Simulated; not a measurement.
# Cu_Si in SiO2 (P3_121), charge +1, part 2 of 2

How does the lattice of SiO2 (P3_121) respond to Cu_Si at charge +1, and which states lie at the filling edge? The model is a cell of 72 host atoms with 1 Si taken out and 1 Cu put in.

Plane-wave PAW DFT, r2SCAN; relaxation and single points of a defect supercell at fixed charge in a uniform background.

So far: The starting structure; Relaxing the atoms, r2SCAN.

### 3. Levels and charges at this geometry

Level of this step: plane-wave PAW DFT, r2SCAN; single point of a charged defect supercell on the structure relaxed with r2SCAN; PAW set soft_1.

The relaxed structure is kept and the sampling changed to a 2×2×2 shifted mesh. This run also reports how far each state near the gap is spread, and the spin density at the nuclei.

The sampling is now a 2×2×2 shifted mesh.

qp1_M4.point/input.yaml

```yaml
crystal:
  checkpoint: "../qp1_M4.relax.run"
  host: checkpoint
total_charge: 1
basis:
  ecutwfc: 500
  xc_grid: 2
hamiltonian:
  xc: r2scan
  pseudopotentials: { kind: paw, paw: { folder: soft_1 } }
kpoints:
  mp_grid: { grid: [2, 2, 2], shift: [0.5, 0.5, 0.5] }
magnetization:
  spin_polarized: true
  initial_magnetization: 4
  spin_locking: { lock_magnetization: hard }
scf:
  occupations: { method: fermi_dirac, width: 0.01 }
  max_iter: 60
output:
  forces: true
  eigenvalues: true
  charged_corrections:
    epsilon: [2.49, 2.49, 2.52]
    static_epsilon: [4.64, 4.64, 4.86]
    defect_position: [0.265514, 0.265514, 0.5]
  eigenstates: { localisation: true }
  populations: true
  efg: {}
  band_densities: [{ bands: [v1, v1] }, { bands: [c1, c1] }]
  write_density: true
  write_potential: true
  volumetric_format: npy
  elf: true
checkpoint:
  read: "../qp1_M4.relax.run"
  write: "../qp1_M4.point.run"
  compress: false
  write_wavefunctions: false
  write_every: 100000
```

Launch:

```
$ dft run input.yaml --threads 4 --pin off --max-ram 15073MiB --backend cpu --events-out ev --progress --plain --runs-dir out
```

Numbers of over 12 decimals in the logs are rounded to 6 here.

Output:

```text
[...]
crystal.checkpoint: the structure is that of <dir>, a `relax` run, at its step 8: its result, under r2scan at a charge of 1 e; 72 atoms read, 1 with a starting moment; crystal.structure_sha256 for this input is
[...]
Crystal: 72 atoms, lattice volume = 908.797 Å³
Basis set: ecut = 500 eV, 23025 PW (Γ), exchange–correlation on 144×144×160 points (8 copies of the dense FFT grid, shifted against one another)
Bands: 273, of which v1, the nominal top of the filled ones, is band 199 counted from 1 (198 counted from 0)
Symmetry: 1 space group operations
[...]
k-points: 4 of 8 (time reversal used)
[...]
Stability of the state it starts from, as read at its close in the collinear treatment: not read, because the mixer in use, unlike msr1, does not test its closes by its own steps (another_mixer); its run was given moments
Starting moments: Σ|m| = 4 μB on 1 of 72 sites; this step starts from the density that it was given
[...]
SCF iter  11: F=-48706.176081 eV  HF=-48706.176081 eV  |F-HF|=1.27e-8  |Δ(HF+E_count)|=   7.73e-8  Δρ=1.49e-6 (↑1.21e-6 ↓1.49e-6)  dr2=3.53e-8  dr2_τ=4.94e-10  dr2_m=1.84e-9  M=4.000 μB ∫|m|=4.286 μB  ethr=2.51e-11  ⟨swp⟩=11.4  Hψ=14203  notcnv=0
SCF 1 converged in 11 iterations: F = -48706.176081 eV  dr2 = 3.53e-8
[...]
this state was not tested for a lower state beside it, because the mixer in use, unlike msr1, does not test its closes by its own steps (another_mixer; see scf.mixing.algorithm and scf.lower_state_search)
SCF converged after 11 iterations
Magnetization: 4.0000 μB (201.0000 up, 197.0000 down)
Absolute magnetization: 4.2917 μB (∫|ρ↑−ρ↓|, with the PAW one-centre terms)
[...]
Per-site moments (μB) at R_I (Å): [(-8.932552850477844e-5, 0.665663), (-0.000400816, 0.661137), (-0.000147717, 0.663873), [... 69 left out ...]
Free energy (F): -48706.176081 eV
[...]
Internal energy: -48706.176076 eV  (E = F + TS)
E sigma→0 (E₀):  -48706.176078 eV
Entropy (-TS):   -0.000004 eV (-0.000 meV/atom)
Fermi energy:    2.187571 (↑ 5.550005, ↓ 2.187133) eV
[...]
--- Forces (eV/Å), atoms counted from 1 ---
  atom   1  Si     0.00767314    -0.00587780    -0.00632641
  atom   2  Si     0.00918381     0.00152289     0.01442044
  [... 1 atom left out ...]
  atom   4  O      0.00838443    -0.00114377    -0.01402454
  [... 4 atoms left out ...]
  atom   9  O      0.00433214     0.00295887    -0.00955432
  atom  10  Cu    -0.01401346    -0.00881731     0.00788106
  [... 1 atom left out ...]
  atom  12  Si     0.02801654     0.00684887    -0.00447885
  [... 1 atom left out ...]
  atom  14  O     -0.00729399     0.00172533     0.00611659
  [... 1 atom left out ...]
  atom  16  O     -0.00207832     0.00863535    -0.00024324
  [... 13 atoms left out ...]
  atom  30  Si     0.01104077     0.01839086    -0.00210815
  [... 1 atom left out ...]
  atom  32  O     -0.00363475    -0.00253594     0.00587877
  [... 5 atoms left out ...]
  atom  38  Si    -0.00387107    -0.01177733     0.00562690
  [... 34 atoms left out ...]
  max |Σ_I F_I| component: 1.05e-3 eV/Å
--- PAW observables at the nuclei: V_zz in 10²¹ V/m², potentials from the cell's mean, atoms counted from 1 ---
  [... 2 lines on atoms farther from the defect left out ...]
  atom   2  Si V_zz =    +0.993059   η = 0.7959   by run symmetry: allowed
            electrostatic potential = -1354.084156 V   contact ρ = 12845.570873 e/Å³   contact ρ_s (e/Å³): all electrons -0.097384, valence -0.093687
  [... 2 lines on atoms farther from the defect left out ...]
  atom   4  O  V_zz =    +7.448686   η = 0.4466   by run symmetry: allowed
[...]
atom   9  O  V_zz =    -7.512666   η = 0.7692   by run symmetry: allowed
[...]
atom  10  Cu V_zz =    -3.760209   η = 0.2219   by run symmetry: allowed
[...]
atom  12  Si V_zz =    +0.979549   η = 0.8618   by run symmetry: allowed
[...]
atom  14  O  V_zz =    -7.654928   η = 0.7336   by run symmetry: allowed
[...]
atom  16  O  V_zz =    +7.370066   η = 0.3866   by run symmetry: allowed
[...]
atom  30  Si V_zz =    +1.956821   η = 0.6414   by run symmetry: allowed
[...]
atom  32  O  V_zz =    +8.796955   η = 0.2285   by run symmetry: allowed
[...]
atom  38  Si V_zz =    +1.953721   η = 0.6178   by run symmetry: allowed
[...]
F Makov-Payne    = n/a  (the rows are of the electrons' constant alone; dft place-levels tells what screens the charge)
[...]
--- Band table (eV; the first three rows and the last of 8) ---
[...]
[... further k-points left out ...]
--- Löwdin populations: 72 sites ---
  site symbol       q [e]    m [muB]
     0     Si      2.1921    -0.0009
     1     Si      2.2102    -0.0161
  [... 1 atom left out ...]
     3      O      6.6873     0.5876
  [... 4 atoms left out ...]
     8      O      6.6346     0.6797
     9     Cu     17.3563     0.9215
  [... 1 atom left out ...]
    11     Si      2.2106    -0.0163
  [... 1 atom left out ...]
    13      O      6.6311     0.6857
  [... 1 atom left out ...]
    15      O      6.6868     0.5875
  [... 13 atoms left out ...]
    29     Si      2.2054    -0.0248
  [... 1 atom left out ...]
    31      O      6.7746     0.0262
  [... 5 atoms left out ...]
    37     Si      2.2059    -0.0245
  [... 34 atoms left out ...]
  spilling = 0.013044 (of n_electrons = 398.000000)
--- Band densities, each state counted as filled ---
  window                                       electrons  max residual (eV)  cut levels
  bands: [v1, v1]                    1.000000 + 1.000000             2.3e-4           0
  bands: [c1, c1]                    1.000000 + 1.000000             4.6e-4           0
```

Wall time 4.1 min (4 threads of Arm Neoverse V2, shared host); peak memory 6.5 GiB; 16 min of CPU time.

Reading the cycles: dr2 is the Hartree energy of the density residual (eV), the measure of convergence; HF is the Harris–Foulkes estimate of the energy, which meets the free energy F at convergence.

Under r2SCAN at a 2×2×2 shifted mesh the largest force component on this structure is 0.03 eV/Å.

From eigenstates.tsv, first k-point; energies on the run's zero. The participation number counts the atoms that a state is spread over, of 72; bands count from 0.

```tsv
spin	band	energy (eV)	occupation	participation	largest share on	share
down	191	1.920	1.00	37.2	O4	0.07
down	192	1.970	1.00	35.7	O52	0.05
down	193	1.996	1.00	28.7	O25	0.08
down	194	2.040	1.00	33.4	O58	0.06
down	195	2.060	1.00	32.8	O49	0.07
down	196	2.070	1.00	32.3	O4	0.07
down	197	2.298	0.00	8.7	O14	0.20
down	198	2.677	0.00	5.7	Cu10	0.33
down	199	2.999	0.00	5.5	Cu10	0.33
down	200	3.135	0.00	4.8	Cu10	0.37
down	201	9.527	0.00	66.7	O16	0.02
up	195	1.884	1.00	33.6	O72	0.07
up	196	1.933	1.00	30.6	O61	0.06
up	197	1.961	1.00	33.7	O36	0.06
up	198	2.006	1.00	30.8	O5	0.06
up	199	2.025	1.00	29.3	O68	0.08
up	200	2.050	1.00	27.5	O70	0.07
up	201	9.458	0.00	62.0	Cu10	0.03
up	202	10.154	0.00	49.1	Cu10	0.05
up	203	10.210	0.00	55.5	O40	0.03
up	204	10.405	0.00	58.7	O5	0.03
up	205	10.908	0.00	61.4	O59	0.03
```

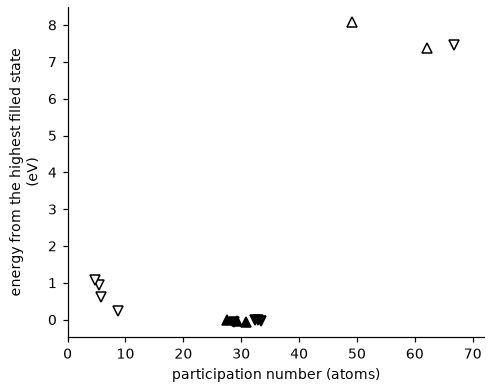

States next to the filling edge at the first k-point: energy against spread. Filled marks are occupied, open marks empty; triangles up and down are the spins.

Under r2SCAN at the first k-point of a 2×2×2 shifted mesh, the highest filled state is spin down, spread over 32 of 72 atoms, and the lowest empty one, 0.23 eV above it, is spin down, spread over 9 of 72 atoms.

Valence electrons by atom (Löwdin), nearest atoms first, with the excess over far atoms of the same element, which can also hold differences between inequivalent host sites (the log counts sites from 0):

```tsv
atom	distance from the centre (Å)	electrons	excess
Cu10	0.04	17.356	-
O16	1.77	6.687	-0.098
O4	1.77	6.687	-0.097
O9	1.82	6.635	-0.150
O14	1.82	6.631	-0.153
Si12	3.12	2.211	0.019
Si2	3.12	2.210	0.019
Si38	3.19	2.206	0.014
```

The largest moments in the atoms' spheres: Cu10 1.12, O14 0.50, O9 0.50, O4 0.42, O16 0.42, O34 0.07 μB.

Isotropic hyperfine couplings from the contact spin densities (Fermi contact term with core polarisation, no dipolar part), the largest:

```tsv
atom	isotope	distance from the centre (Å)	contact spin density (e/Å³)	A (MHz)
Cu10	63Cu	0.04	-3.49	-153.4
O14	17O	1.82	0.842	-18.9
O4	17O	1.77	0.837	-18.8
O9	17O	1.82	0.831	-18.7
O16	17O	1.77	0.830	-18.6
Si30	29Si	3.19	-0.228	7.5
Si38	29Si	3.19	-0.225	7.4
Si12	29Si	3.12	-0.102	3.4
Si2	29Si	3.12	-0.0974	3.2
O33	17O	4.25	0.0858	-1.9
```

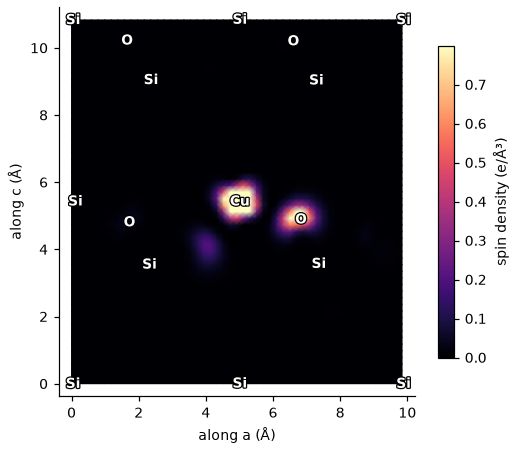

Spin density in the ac plane at fractional y = 0.266, through the centre, with atoms of Si and O and Cu within 0.45 Å of it.

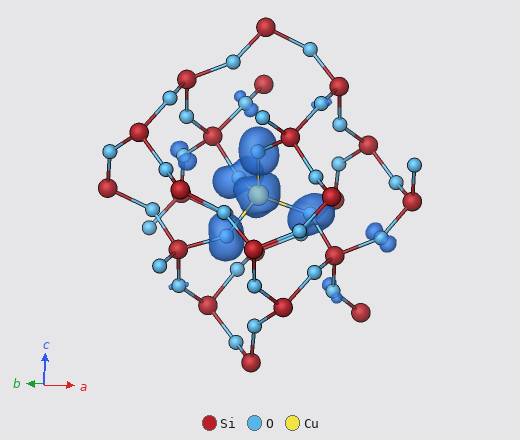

Surface of spin density = 0.09 e/Å³, which holds about 70 % of the integral of its size. Atoms within 5.5 Å of the centre are drawn.

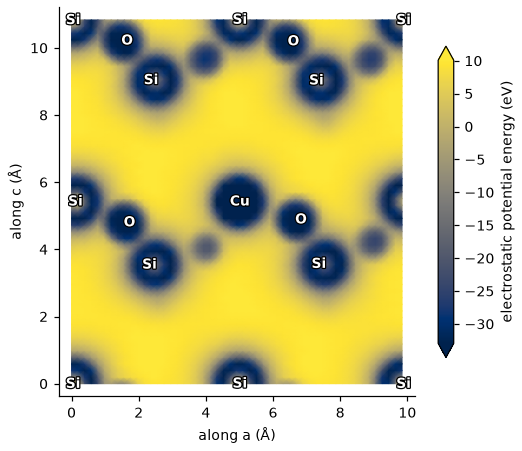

Electrostatic potential energy in the ac plane at fractional y = 0.266, through the centre, with atoms of Si and O and Cu within 0.45 Å of it. With pseudopotentials it is smooth inside the atoms' cores, unlike the true potential.

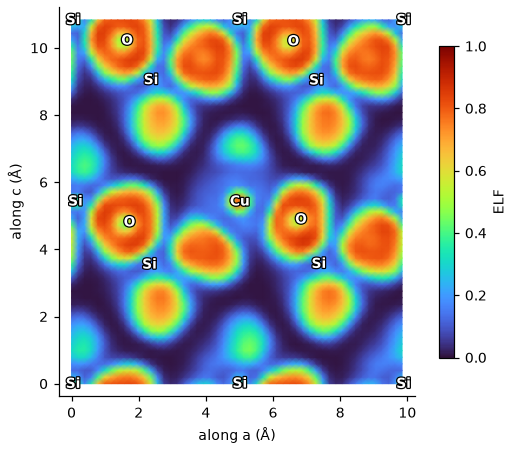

ELF in the ac plane at fractional y = 0.266, through the centre, with atoms of Si and O and Cu within 0.45 Å of it. It is the smooth field of the valence electrons, not physical close to the nuclei.

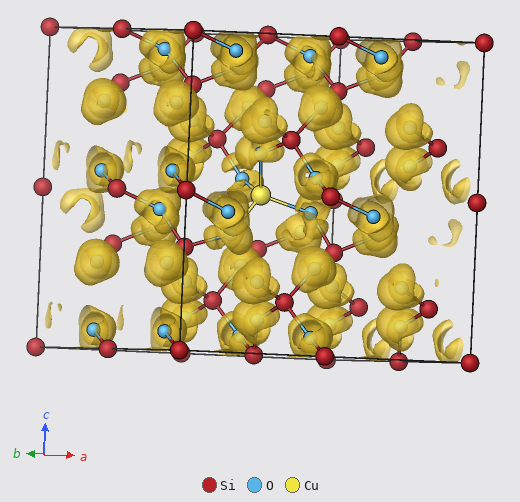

Surface of ELF = 0.81. Bonds to atoms that aren't drawn are left out.

From the caveats of place-levels on the r2SCAN run of this state at a 2×2×2 shifted mesh, each cut to its opening words:

- charge +1 (4 μB): it parts from the run at its places by a charge that spreads by about 1.5 Å along one vector (1.5 Å or more is wide), by its potential at epsilon [2.49, 2.49, [...]
- charge +1 (4 μB): a band-filling correction moves a carrier to the host's band edge, which changes its energy by -0.050 eV
- charge +1 (4 μB): its displacements don't fall off away from the defect: farther atoms stand 0.029 Å off the host's places
- charge +1 (4 μB): flagged: stability check not made

### 4. Outcome

| Quantity | Value |
| --- | --- |
| charge | +1 |
| total moment | 4.00 μB, locked in the input |
| energy gained in the first finished relaxation of this state as set up | 4.61 eV, from the randomly displaced start |
| largest displacement from the ideal sites | 0.28 Å |
| neighbours of Cu10 | O 1.79, O 1.79, O 1.80, O 1.80, Si 3.14, Si 3.14, Si 3.17, Si 3.18 Å |
| move of Cu10 off its site | 0.04 Å |
| highest filled state at the first k-point | spin down, spread over 32 of 72 atoms |
| lowest empty state at the first k-point | 0.23 eV above it, spin down, spread over 9 of 72 atoms |
| largest moment in an atom's sphere | 1.12 μB on Cu10 |

**Reading.** At charge +1 the cell relaxes by 4.61 eV from its start (a figure that depends in part on that start) in its first finished relaxation; after the last one (r2SCAN) atoms stand up to 0.28 Å from the ideal sites; at the first k-point the highest filled state is spread over 32 of 72 atoms and the lowest empty one lies 0.23 eV above it. place-levels (r2SCAN) holds charge +1 at 4 μB (lowest), 2 μB (0.18 eV over the lowest) and 0 μB (0.44 eV over the lowest), and puts (+1/0) at 0.00 eV (with band filling) above the valence top, with a gap of 6.60 eV. The energy fell by 4.614 eV from the randomly displaced start; against the sites as typed, O9 ends farthest off, by 0.28 Å, once the mean shift is taken out. Against a neutral run at the same places, place-levels reads the difference in charge as wide (1.50 Å where it is widest against the cell, wide from 1.48 Å); the carrier so read can be that of either run. Under r2SCAN at a 2×2×2 shifted mesh, the place-levels run that reads this state adds a band-filling term of -0.05 eV, which it does where it finds carriers beyond a band edge of the host. What this leaves open: r2SCAN makes the gap too small and tends to spread out bound carriers.

[Logs are printed without paths, hosts, clocks, repeated set-up lines and the standing remarks that a program may print on its own settings, such as how far it seeks lower states.]

[Hosts, paths, dates, database ids (printed as entryN), source tags and the programs' standing remarks are cut or masked in the printed files.]

[A defect's name tells the site on which it was built; relaxed atoms can leave that site.]

[For some hosts the program warned that the k-mesh of the response run may be too coarse for force constants and the static dielectric constant; such warnings are not shown here.]
